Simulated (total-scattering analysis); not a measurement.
# Simulated diffraction from liquid Ni

The sample is liquid Ni at 2050 K, 300 atoms in a periodic box. The method: classical molecular dynamics, EAM universal-3 functions (Foiles, Baskes and Daw, Phys. Rev. B 33, 7983 (1986)). The density is 7.30 g/cm³. All curves are averages over 8.4 ps. How it was made: 300 atoms placed at random at 7.86 g/cm³, melted at 2330 K for 8 ps, cooled at 200 K/ps.

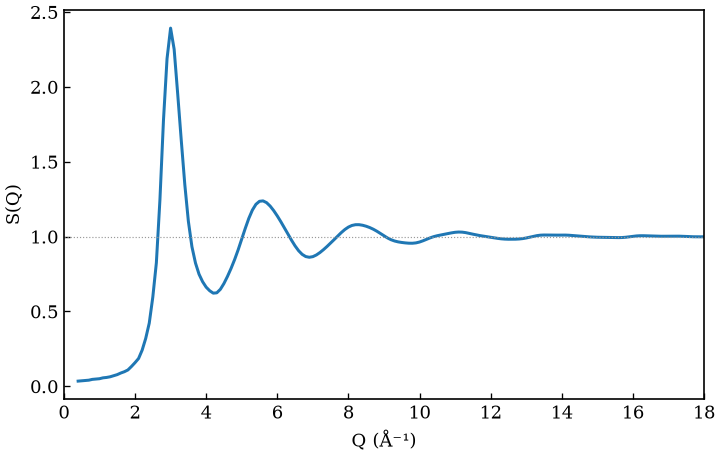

S(Q) has its highest peak at Q = 3.01 Å⁻¹, where it reaches about 2.4. With a single element every pair has the same weight, so X-rays and neutrons give the same S(Q). The nearest neighbours lie 2.43 Å apart, so the product of peak position and distance is 7.3. For close-packed liquid metals it lies between 7.3 and 7.8. Further peaks follow at 5.6 and 8.3 Å⁻¹, lower and lower as S(Q) settles to 1. Beyond 6 Å⁻¹ the maxima of the curve follow one another every 2.64 Å⁻¹ or so. Such a ripple comes from one sharp distance of about 2π/2.64 = 2.4 Å: the nearest Ni–Ni pairs, 2.43 Å apart.

Measured cost: 4 s on 1 thread of Arm Neoverse V1, shared host (LAMMPS, dynamics of 12280 steps in all, Ni, 300 atoms).
